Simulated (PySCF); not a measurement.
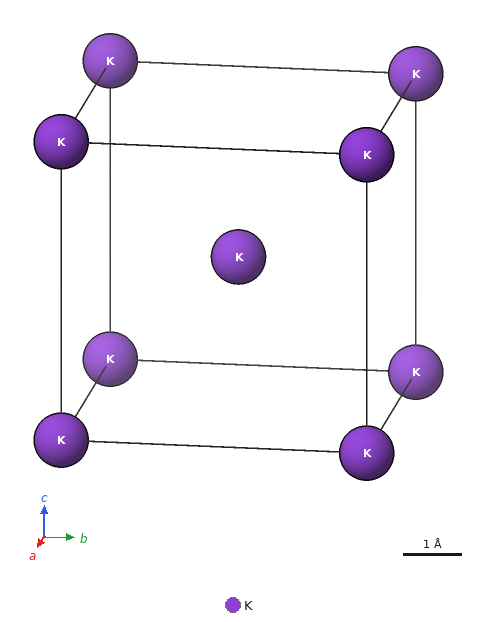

Fig. 1: The structure as given in the input (ball-and-stick view of the cell 2 times as large as that of the calculation, set on its symmetry axes, seen at an oblique angle).

## Charges calculation, with input and output: K

The run: charges calculation of K (Im-3m, 1 atom in the cell). Method and program: Kohn-Sham DFT of a periodic cell in Gaussian orbitals, r2SCAN, DZVP-MOLOPT-HYB/GTH-HYB (UZH), no spin polarisation (PySCF 2.14.0).

The structure derives from a Materials Project entry.

Input file
```python
import json
import numpy as np
from pyscf.pbc import gto, scf, dft, df

cell = gto.Cell()
cell.basis = 'DZVP-MOLOPT-HYB-GTH-q9'
cell.pseudo = 'GTH-HYB-q9'
cell.fromfile('K.xyz')
cell.ke_cutoff = 84  # hartree
cell.exp_to_discard = 0.02
cell.precision = 1e-08
cell.max_memory = 5040  # MB
cell.verbose = 4
cell.build()

res = {}
kpts = cell.make_kpts([2, 2, 2])
mf = dft.KRKS(cell, kpts, xc='r2scan')
mf = mf.density_fit()
mf.with_df._cderi = 'cderi.h5'  # three-centre integrals saved by an earlier run on this cell, basis and mesh
mf.grids = dft.gen_grid.UniformGrids(cell)
mf = mf.smearing(sigma=0.00183747, method='fermi')  # hartree
mf.conv_tol = 1e-07
mf.max_cycle = 60

mf.kernel()
res.update(converged=bool(mf.converged), e_tot=mf.e_tot, nelec=cell.nelectron, nao=cell.nao, mesh=list(map(int, cell.mesh)), a=cell.lattice_vectors().tolist(), coords=cell.atom_coords().tolist(),
           mo_energy=[np.real(x).tolist() for x in mf.mo_energy], mo_occ=[np.real(x).tolist() for x in mf.mo_occ])
res.update(e_free=mf.e_free, e_zero=mf.e_zero)
res.update(kpts=cell.get_scaled_kpts(kpts).tolist())
res['parts'] = {k: float(np.real(v)) for k, v in mf.scf_summary.items() if np.isscalar(v)}
json.dump(res, open('results.json', 'w'))
if not mf.converged:
    raise SystemExit('SCF not converged')

print('levels (eV)')
for i, kp in enumerate(res['kpts'][:40]):
    print('k %7.4f %7.4f %7.4f  ' % tuple(kp), ' '.join('%.3f' % (x * 27.211386) for x in res['mo_energy'][i][:10]))

# Mulliken populations
dm, s = np.asarray(mf.make_rdm1()), np.asarray(mf.get_ovlp())
sites = cell.aoslice_by_atom()[:, 2:]
tot = np.einsum('kij,kji->i', dm, s).real / len(kpts)
res['mulliken'] = [cell.atom_charge(i) - tot[a0:a1].sum() for i, (a0, a1) in enumerate(sites)]
print('Mulliken charges', np.round(res['mulliken'], 5))
res['meta_lowdin'] = mf.mulliken_meta()[1].tolist()
res['done'] = True
json.dump(res, open('results.json', 'w'))
```

File K.xyz
```
1
Lattice="-2.6975585167 2.6975585167 2.6975585167 2.6975585167 -2.6975585167 2.6975585167 2.6975585167 2.6975585167 -2.6975585167" Properties=species:S:1:pos:R:3 pbc="T T T"
K      0.0000000000      0.0000000000      0.0000000000
```

Machine: 4 threads of Intel Xeon @ 2.50GHz (Skylake/Cascade Lake), 189 GiB of memory available, shared host.

Run as:
```bash
OMP_NUM_THREADS=4 python -u run.py > log
```

The program's output
```
UserWarning: Electron number 9 and spin 0 are not consistent in cell

  warnings.warn('Electron number %d and spin %d are not consistent '
Discarded 3 diffused primitive functions, 0 contracted functions

******** <class 'pyscf.pbc.scf.smearing.SmearingKRKS'> ********
method = SmearingKRKS
initial guess = minao
damping factor = 0
level_shift factor = 0
DIIS = <class 'pyscf.scf.diis.CDIIS'>
diis_start_cycle = 1
diis_space = 8
diis_damp = 0
SCF conv_tol = 1e-07
SCF conv_tol_grad = None
SCF max_cycles = 60
direct_scf = True
direct_scf_tol = 1e-13

******** PBC SCF flags ********
N kpts = 8
Exchange divergence treatment (exxdiv) = ewald
    madelung (= occupied orbital energy shift) = 0.1784761474844336
    Total energy shift due to Ewald probe charge = -1/2 * Nelec*madelung = -0.80314266368
Smearing method = fermi
DF object = <pyscf.pbc.df.df.GDF object>
XC functionals = r2scan
small_rho_cutoff = 0
Uniform grid, mesh = [39 39 39]
Set gradient conv threshold to 0.000316228

******** <class 'pyscf.pbc.df.rsdf_builder._RSNucBuilder'> ********
mesh = [13 13 13] (2197 PWs)
ke_cutoff = 9.115311285689817
omega = 0.3834890291267484
exclude_d_aux = False
exclude_dd_block = True
j2c_eig_always = False
has_long_range = True
nelec by numeric integration = 8.999999999999819
init E= -25.3229357014045
    sigma = 0.00183747  Optimized mu = 0.0692896877175  entropy = 1.03972077084
nelec by numeric integration = 8.999999999999883
    Total E(T) = -25.8211620691897  Free energy = -25.8230725249145  E0 = -25.8221172970521
cycle= 1 E= -25.8211620691897  delta_E= -0.498  |g|= 0.133  |ddm|= 11.7
    sigma = 0.00183747  Optimized mu = 0.0882768307219  entropy = 1.03972077084
nelec by numeric integration = 8.999999999999861
    Total E(T) = -25.8241295777214  Free energy = -25.8260400334462  E0 = -25.8250848055838
cycle= 2 E= -25.8241295777214  delta_E= -0.00297  |g|= 0.0126  |ddm|= 2.82
    sigma = 0.00183747  Optimized mu = 0.0863618903103  entropy = 1.03972077084
nelec by numeric integration = 8.999999999999872
    Total E(T) = -25.8241561991062  Free energy = -25.826066654831  E0 = -25.8251114269686
cycle= 3 E= -25.8241561991062  delta_E= -2.66e-05  |g|= 0.000118  |ddm|= 0.194
    sigma = 0.00183747  Optimized mu = 0.0863471358144  entropy = 1.03972077084
nelec by numeric integration = 8.99999999999987
    Total E(T) = -25.8241562035724  Free energy = -25.8260666592972  E0 = -25.8251114314348
cycle= 4 E= -25.8241562035724  delta_E= -4.47e-09  |g|= 2.16e-06  |ddm|= 0.00297
    sigma = 0.00183747  Optimized mu = 0.0863475785107  entropy = 1.03972077084
```

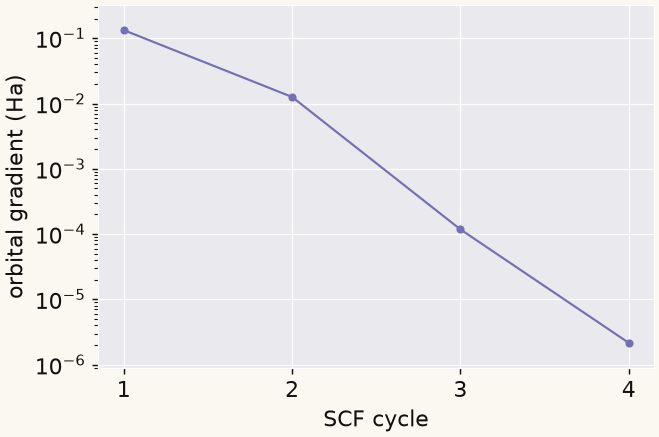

Fig. 2: Convergence of the self-consistent field: orbital gradient against the SCF cycle. The residual falls at every step.

```
nelec by numeric integration = 8.999999999999869
    Total E(T) = -25.8241562035742  Free energy = -25.826066659299  E0 = -25.8251114314366
Extra cycle  E= -25.8241562035742  delta_E= -1.73e-12  |g|= 2.16e-07  |ddm|= 5.07e-05
converged SCF energy = -25.8241562035742
levels (eV)
k  0.0000  0.0000  0.0000   -46.210 -15.029 -15.029 -15.029 -0.147 7.328 7.328 7.328 8.571 8.571
k -0.0000  0.0000  0.5000   -46.289 -14.720 -14.520 -14.293 2.350 3.956 5.955 7.081 9.350 9.603
k -0.0000  0.5000  0.0000   -46.289 -14.720 -14.520 -14.293 2.350 3.956 5.955 7.081 9.350 9.603
k -0.0000  0.5000  0.5000   -46.289 -14.720 -14.520 -14.293 2.350 3.956 5.955 7.081 9.350 9.603
k  0.5000 -0.0000  0.0000   -46.289 -14.720 -14.520 -14.293 2.350 3.956 5.955 7.081 9.350 9.603
k  0.5000  0.0000  0.5000   -46.289 -14.720 -14.520 -14.293 2.350 3.956 5.955 7.081 9.350 9.603
k  0.5000  0.5000  0.0000   -46.289 -14.720 -14.520 -14.293 2.350 3.956 5.955 7.081 9.350 9.603
k  0.5000  0.5000  0.5000   -46.331 -14.482 -14.482 -14.482 4.450 4.450 5.459 6.877 6.877 6.877
Mulliken charges [-0.]
 ** Mulliken pop on meta-lowdin orthogonal AOs **
 ** Mulliken pop  **
pop of  0 K 3s            1.99207
pop of  0 K 4s            0.96538
pop of  0 K 5s            0.03001
pop of  0 K 3px           1.77992
pop of  0 K 3py           1.77992
pop of  0 K 3pz           1.96357
pop of  0 K 4px           0.13563
pop of  0 K 4py           0.13563
pop of  0 K 4pz           0.20532
pop of  0 K 3dxy          0.00263
pop of  0 K 3dyz          0.00263
pop of  0 K 3dz^2         0.00232
pop of  0 K 3dxz          0.00263
pop of  0 K 3dx2-y2       0.00232
 ** Mulliken atomic charges  **
charge of    0K =      0.00000
```

Key numbers

```json
{"quantity": "outcome", "value": "converged"}
{"quantity": "space group (tolerance 0.01 Å)", "value": "Im-3m (229)"}
{"quantity": "electrons treated", "value": "9"}
{"quantity": "free energy", "value": "−702.7631 eV"}
{"quantity": "total energy", "value": "−702.7111 eV"}
{"quantity": "Fermi energy", "value": "2.350 eV"}
{"quantity": "gap on the k-point mesh", "value": "none (metallic)"}
{"quantity": "wall time", "value": "24 s (CPU time 79 s)"}
{"quantity": "peak memory", "value": "0.59 GiB"}
```

Notes

The settings depart from the standard set-up of this series, which can bear on the numbers. Points of doubt noted for this run: coarse mesh; diffuse functions discarded in a metal; primitives cut out of contractions.
